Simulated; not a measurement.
# N_i (void) (0) in a 108-atom cell of SiC (P6_3mc), part 2 of 2

One charge state (0) of a interstitial in SiC (P6_3mc), run in a cell of 108 host atoms with 1 N put in.

Plane-wave PAW DFT, r2SCAN; relaxation and single points of a defect supercell.

So far: The starting structure; Geometry, r2SCAN.

## Step 2: Geometry, r2SCAN (continued)

Level of this step: plane-wave PAW DFT, r2SCAN; relaxation of all atoms of a defect supercell; PAW set soft_1.

The steps of the relaxation:

```
step  energy less that of the first step (eV)  largest force component (eV/Å)
   1                                   0.0000                          2.2253
   2                                  -2.9648                          2.0495
   3                                  -4.2646                          1.8350
   4                                  -4.6226                          0.8556
   5                                  -4.7287                          0.4316
   6                                  -5.2755                          2.9548
   7                                  -6.1957                          2.3826
   8                                  -6.6707                          1.5485
   9                                  -7.0296                          0.9961
  10                                  -7.4481                          1.9056
  11                                  -8.0056                          1.8222
  12                                  -8.1790                          1.2377
  13                                  -8.1310                          1.2560
  14                                  -8.2915                          0.2201
  15                                  -8.2938                          0.0728
  16                                  -8.2948                          0.0249
  17                                  -8.2949                          0.0053
```

Relaxation step 13 was tried and not accepted.

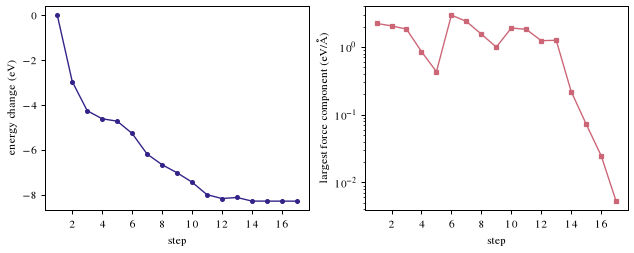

Energy and largest force along the relaxation.

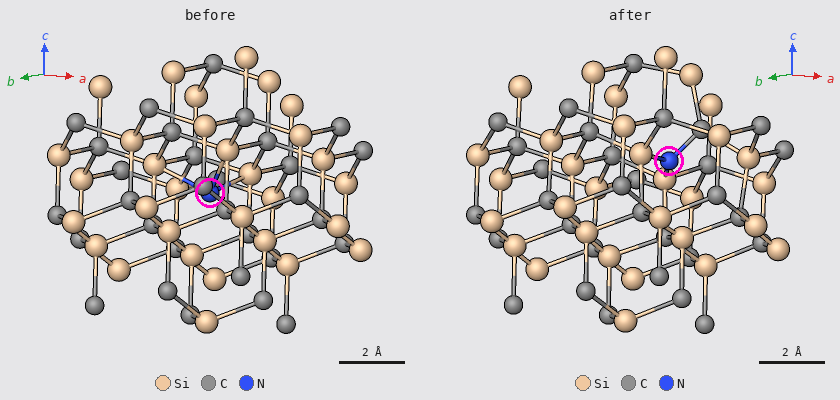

Before and after: the atoms that start within 5 Å of the centre. N109, which moves most, is ringed if it is among them.

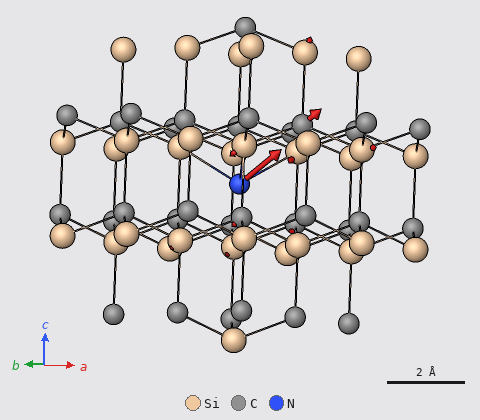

Displacements in the relaxation from the typed sites near the centre, scaled, the mean shift taken out; the longest in the cell stands for 1.56 Å.

The atoms that moved most (Å, from the sites as typed, ahead of the random displacement, the mean shift of all atoms taken out):

```
atom      dx      dy      dz  length
N109   1.069  -0.617   0.955   1.560
 C11   0.388  -0.224   0.346   0.566
Si53  -0.112   0.157  -0.157   0.249
 Si5  -0.192   0.019  -0.156   0.248
 Si3   0.064  -0.038   0.197   0.211
Si41   0.165  -0.095   0.032   0.192
 C56  -0.044   0.107  -0.115   0.163
  C8  -0.115  -0.017  -0.114   0.163
```

The largest force component ends at 0.0053 eV/Å, within the tolerance of 0.02 eV/Å. The energy fell by 8.29 eV, counted from the randomly displaced start.

Neighbours of N109 at the end:

| atom | distance (Å) |
| --- | --- |
| C11 | 1.387 |
| Si53 | 1.709 |
| Si5 | 1.709 |
| Si2 | 2.508 |
| Si41 | 2.511 |
| C56 | 2.617 |
| C8 | 2.618 |
| C23 | 2.751 |
| C83 | 2.751 |
| Si3 | 2.779 |

Among the atoms that came to bonding distance: C11–N109 1.39 Å (from 2.38).

## Step 3: Single point

Defect states can disperse in a cell of this size, so the energy is taken again at a 2×2×2 shifted mesh, on the relaxed structure. This run also reports how far each state near the gap is spread, and the spin density at the nuclei.

The sampling is now a 2×2×2 shifted mesh.

File q0_M1.point/input.yaml:

```yaml
crystal:
  checkpoint: "../q0_M1.relax.run"
  host: checkpoint
basis:
  ecutwfc: 500
  xc_grid: 2
hamiltonian:
  xc: r2scan
  pseudopotentials: { kind: paw, paw: { folder: soft_1 } }
kpoints:
  mp_grid: { grid: [2, 2, 2], shift: [0.5, 0.5, 0.5] }
magnetization:
  spin_polarized: true
  initial_magnetization: 1
  spin_locking: { lock_magnetization: hard }
scf:
  occupations: { method: fermi_dirac, width: 0.01 }
  max_iter: 60
output:
  forces: true
  eigenvalues: true
  charged_corrections:
    epsilon: [7.09, 7.09, 7.35]
    static_epsilon: [10.43, 10.43, 10.95]
    defect_position: [0.111111, 0.222222, 0.437048]
  eigenstates: { localisation: true }
  populations: true
  efg: {}
checkpoint:
  read: "../q0_M1.relax.run"
  write: "../q0_M1.point.run"
  compress: false
  write_wavefunctions: false
  write_every: 100000
```

On the command line:

```console
> dft run input.yaml --threads 4 --pin off --max-ram 15073MiB --backend cpu --events-out ev --progress --plain --runs-dir out
```

Numbers of over 12 decimals in the logs are rounded to 6 here.

What it wrote:

```text
[...]
crystal.checkpoint: the structure is that of <dir>, a `relax` run, at its step 17: its result, under r2scan at a charge of 0 e; 109 atoms read, 0 with a starting moment; crystal.structure_sha256 for this input is
[...]
Crystal: 109 atoms, lattice volume = 1116.095 Å³
Basis set: ecut = 500 eV, 28399 PW (Γ), exchange–correlation on 144×144×240 points (8 copies of the dense FFT grid, shifted against one another)
Bands: 328, of which v1, the nominal top of the filled ones, is band 219 counted from 1 (218 counted from 0)
Symmetry: 1 space group operations
[...]
k-points: 4 of 8 (time reversal used)
[...]
Stability of the state it starts from, as read at its close in the collinear treatment: not read, because the mixer in use, unlike msr1, does not test its closes by its own steps (another_mixer); its run was given moments
Starting moments: Σ|m| = 1 μB on 109 of 109 sites; this step starts from the density that it was given
[...]
SCF iter   9: F=-48512.276246 eV  HF=-48512.276246 eV  |F-HF|=1.60e-8  |Δ(HF+E_count)|=   7.56e-8  Δρ=1.15e-6 (↑1.15e-6 ↓1.14e-6)  dr2=3.95e-8  dr2_τ=3.37e-10  dr2_m=9.10e-10  M=1.000 μB ∫|m|=1.153 μB  ethr=2.29e-11  ⟨swp⟩=9.4  Hψ=9718  notcnv=0
SCF 1 converged in 9 iterations: F = -48512.276246 eV  dr2 = 3.95e-8
[...]
this state was not tested for a lower state beside it, because the mixer in use, unlike msr1, does not test its closes by its own steps (another_mixer; see scf.mixing.algorithm and scf.lower_state_search)
SCF converged after 9 iterations
Magnetization: 1.0000 μB (219.0000 up, 218.0000 down)
Absolute magnetization: 1.1557 μB (∫|ρ↑−ρ↓|, with the PAW one-centre terms)
[...]
Per-site moments (μB) at R_I (Å): [(-0.000137557, 0.773936), (-1.857936751865838e-5, 0.782856), (-0.00263481, 0.734115), [... 106 left out ...]
Free energy (F): -48512.276246 eV
[...]
Internal energy: -48512.276246 eV  (E = F + TS)
E sigma→0 (E₀):  -48512.276246 eV
Fermi energy:    11.155686 (↑ 11.158124, ↓ 11.075722) eV
[...]
--- Forces (eV/Å), atoms counted from 1 ---
  atom   1  Si     0.04213084    -0.02220555     0.03311037
  atom   2  Si    -0.02922463     0.01588808     0.04328447
  [... 2 atoms left out ...]
  atom   5  Si     0.03223439     0.09671298    -0.02882007
  [... 2 atoms left out ...]
  atom   8  C      0.08690794    -0.00332957     0.00223910
  [... 8 atoms left out ...]
  atom  17  Si     0.05033166    -0.02849081     0.01944986
  [... 2 atoms left out ...]
  atom  20  C      0.07779939    -0.04544367    -0.04003751
  [... 2 atoms left out ...]
  atom  23  C     -0.01597997    -0.00375034    -0.03791134
  [... 29 atoms left out ...]
  atom  53  Si    -0.06634929    -0.07208414    -0.02571522
  [... 2 atoms left out ...]
  atom  56  C      0.05694098    -0.06022100     0.01107221
  [... 26 atoms left out ...]
  atom  83  C     -0.01161731     0.01084250    -0.03806110
  [... 25 atoms left out ...]
  atom 109  N     -0.09071228     0.04521303    -0.08977584
  max |Σ_I F_I| component: 1.48e-2 eV/Å
--- PAW observables at the nuclei: V_zz in 10²¹ V/m², potentials from the cell's mean, atoms counted from 1 ---
  [... 2 lines on atoms farther from the defect left out ...]
  atom   2  Si V_zz =    +1.707444   η = 0.1513   by run symmetry: allowed
            electrostatic potential = -1361.314496 V   contact ρ = 12850.931749 e/Å³   contact ρ_s (e/Å³): all electrons -0.006323, valence -0.006281
  [... 4 lines on atoms farther from the defect left out ...]
  atom   5  Si V_zz =    +3.641271   η = 0.5853   by run symmetry: allowed
[...]
atom   8  C  V_zz =    -0.837504   η = 0.7770   by run symmetry: allowed
[...]
atom  17  Si V_zz =    -0.357107   η = 0.1707   by run symmetry: allowed
[...]
atom  20  C  V_zz =    +0.253526   η = 0.2512   by run symmetry: allowed
[...]
atom  23  C  V_zz =    -1.013821   η = 0.2299   by run symmetry: allowed
[...]
atom  53  Si V_zz =    +3.626763   η = 0.5888   by run symmetry: allowed
[...]
atom  56  C  V_zz =    -0.839411   η = 0.7740   by run symmetry: allowed
[...]
atom  83  C  V_zz =    -1.012022   η = 0.2279   by run symmetry: allowed
[...]
atom 109  N  V_zz =    -7.708005   η = 0.3053   by run symmetry: allowed
[...]
--- Band table (eV; the first three rows and the last of 8) ---
[...]
[... further k-points left out ...]
--- Löwdin populations: 109 sites ---
  site symbol       q [e]    m [muB]
     0     Si      2.9341    -0.0003
     1     Si      2.9229    -0.0001
  [... 2 atoms left out ...]
     4     Si      2.8068     0.0029
  [... 2 atoms left out ...]
     7      C      5.0010     0.0115
  [... 8 atoms left out ...]
    16     Si      2.9400    -0.0004
  [... 2 atoms left out ...]
    19      C      4.9839     0.0004
  [... 2 atoms left out ...]
    22      C      4.9883     0.0064
  [... 29 atoms left out ...]
    52     Si      2.8070     0.0031
  [... 2 atoms left out ...]
    55      C      5.0010     0.0114
  [... 26 atoms left out ...]
    82      C      4.9883     0.0064
  [... 25 atoms left out ...]
   108      N      5.6877     0.0569
  spilling = 0.010352 (of n_electrons = 437.000000)
```

The job ended after 7.7 min (4 threads of Arm Neoverse V1, shared host; peak memory 9.3 GiB; 31 min of CPU time).

The column dr2 measures how far the density is from self-consistency, as an energy; F and HF (Harris–Foulkes) agree once it is small.

Under r2SCAN at a 2×2×2 shifted mesh the largest force component on this structure is 0.10 eV/Å.

States next to the filling edge at the first k-point, on the run's own zero (eigenstates.tsv). The participation number counts the atoms that a state is spread over, of 109; bands count from 0.

| spin | band | energy (eV) | occupation | participation | largest share on | share |
| --- | --- | --- | --- | --- | --- | --- |
| down | 212 | 8.826 | 1.00 | 71.8 | C80 | 0.03 |
| down | 213 | 8.948 | 1.00 | 73.7 | C22 | 0.02 |
| down | 214 | 8.961 | 1.00 | 71.3 | C10 | 0.03 |
| down | 215 | 9.036 | 1.00 | 80.1 | C43 | 0.02 |
| down | 216 | 9.190 | 1.00 | 80.0 | C22 | 0.02 |
| down | 217 | 10.148 | 1.00 | 6.4 | N109 | 0.35 |
| down | 218 | 12.037 | 0.00 | 6.0 | C11 | 0.39 |
| down | 219 | 12.362 | 0.00 | 92.8 | C11 | 0.04 |
| down | 220 | 12.389 | 0.00 | 96.7 | C11 | 0.02 |
| down | 221 | 12.627 | 0.00 | 95.7 | Si3 | 0.02 |
| down | 222 | 12.647 | 0.00 | 95.1 | Si63 | 0.02 |
| up | 213 | 8.937 | 1.00 | 81.5 | C69 | 0.02 |
| up | 214 | 8.948 | 1.00 | 74.8 | C10 | 0.03 |
| up | 215 | 9.028 | 1.00 | 78.7 | C43 | 0.02 |
| up | 216 | 9.183 | 1.00 | 80.2 | C22 | 0.02 |
| up | 217 | 10.011 | 1.00 | 6.5 | N109 | 0.34 |
| up | 218 | 10.260 | 1.00 | 4.7 | C11 | 0.43 |
| up | 219 | 12.327 | 0.00 | 97.8 | Si40 | 0.02 |
| up | 220 | 12.376 | 0.00 | 100.6 | Si64 | 0.02 |
| up | 221 | 12.616 | 0.00 | 96.7 | Si3 | 0.02 |
| up | 222 | 12.632 | 0.00 | 96.7 | Si63 | 0.02 |
| up | 223 | 12.877 | 0.00 | 99.0 | Si63 | 0.02 |

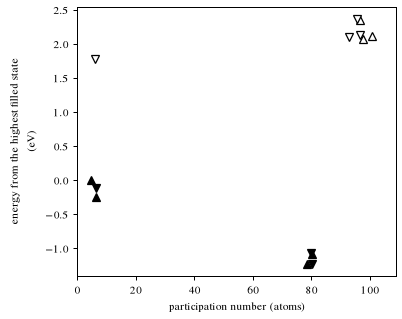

States next to the filling edge at the first k-point: energy against spread. Filled marks are occupied, open marks empty; triangles up and down are the spins.

Under r2SCAN at the first k-point of a 2×2×2 shifted mesh, the highest filled state is spin up, spread over 5 of 109 atoms, and the lowest empty one, 1.78 eV above it, is spin down, spread over 6 of 109 atoms.

Valence electrons by atom (Löwdin), nearest atoms first, with the excess over far atoms of the same element, which can also hold differences between inequivalent host sites (the log counts sites from 0):

| atom | distance from the centre (Å) | electrons | excess |
| --- | --- | --- | --- |
| N109 | 1.56 | 5.688 | - |
| Si53 | 1.94 | 2.807 | -0.132 |
| Si5 | 1.94 | 2.807 | -0.132 |
| Si17 | 2.05 | 2.940 | 0.001 |
| C20 | 2.06 | 4.984 | 0.006 |
| C56 | 2.09 | 5.001 | 0.023 |
| C8 | 2.09 | 5.001 | 0.023 |
| Si2 | 2.28 | 2.923 | -0.016 |

The largest moments in the atoms' spheres: C11 0.25, N109 0.04, C45 0.02, C33 0.02, C35 0.02, C47 0.02 μB.

Isotropic hyperfine couplings from the contact spin densities (Fermi contact term with core polarisation, no dipolar part), the largest:

| atom | isotope | distance from the centre (Å) | contact spin density (e/Å³) | A (MHz) |
| --- | --- | --- | --- | --- |
| C11 | 13C | 2.95 | 0.604 | 100.7 |
| Si53 | 29Si | 1.94 | 0.481 | -63.4 |
| Si5 | 29Si | 1.94 | 0.478 | -63.0 |
| Si3 | 29Si | 4.11 | -0.318 | 41.9 |
| Si41 | 29Si | 3.87 | -0.299 | 39.3 |
| C45 | 13C | 5.22 | 0.116 | 19.3 |
| C33 | 13C | 5.22 | 0.115 | 19.2 |
| C35 | 13C | 4.90 | 0.0910 | 15.2 |
| C47 | 13C | 4.90 | 0.0908 | 15.1 |
| Si37 | 29Si | 6.78 | 0.0646 | -8.5 |

From the caveats of place-levels on the r2SCAN run of this state at a 2×2×2 shifted mesh, each cut to its opening words:

- charge 0 (1 μB): its sublattices stand up to 0.0273 Å off the host's, which by the two runs' forces adds about +0.01 eV to its energy against the host's, and moves the band [...]
- charge 0 (1 μB): flagged: stability check not made

## Step 4: What came out

| Item | Value |
| --- | --- |
| charge | 0 |
| total moment | 1.00 μB, locked in the input |
| energy gained in the first finished relaxation of this state as set up | 8.29 eV, from the start as set up |
| largest displacement from the places given at the start | 1.56 Å |
| neighbours of N109 | C 1.39, Si 1.71, Si 1.71, Si 2.51, Si 2.51, C 2.62, C 2.62 Å |
| highest filled state at the first k-point | spin up, spread over 5 of 109 atoms |
| lowest empty state at the first k-point | 1.78 eV above it, spin down, spread over 6 of 109 atoms |
| largest contact hyperfine coupling | 101 MHz (13C, C11) |

At charge 0 the cell relaxes by 8.29 eV from its start (a figure that depends in part on that start) in its first finished relaxation; after the last one (r2SCAN) atoms stand up to 1.56 Å from the places given at the start; at the first k-point the highest filled state is spread over 5 of 109 atoms and the lowest empty one lies 1.78 eV above it. place-levels (r2SCAN) holds charge 0 at 1 μB, and puts (+1/0) at 0.96 eV and (0/−1) at 1.40 eV above the valence top, with a gap of 2.37 eV. The energy fell by 8.295 eV from the randomly displaced start; against the sites as typed, N109 ends farthest off, by 1.56 Å, once the mean shift is taken out. N109 ends 1.56 Å from where it was put, so the defect's name tells the start alone. What this leaves open: r2SCAN makes the gap too small and tends to spread out bound carriers.

[Logs are printed without paths, hosts, clocks, repeated set-up lines and the standing remarks that a program may print on its own settings, such as how far it seeks lower states.]

[Hosts, paths, dates, database ids (printed as entryN), source tags and the programs' standing remarks are cut or masked in the printed files.]

[A defect's name tells the site on which it was built; relaxed atoms can leave that site.]

[For some hosts the program warned that the k-mesh of the response run may be too coarse for force constants and the static dielectric constant; such warnings are not shown here.]
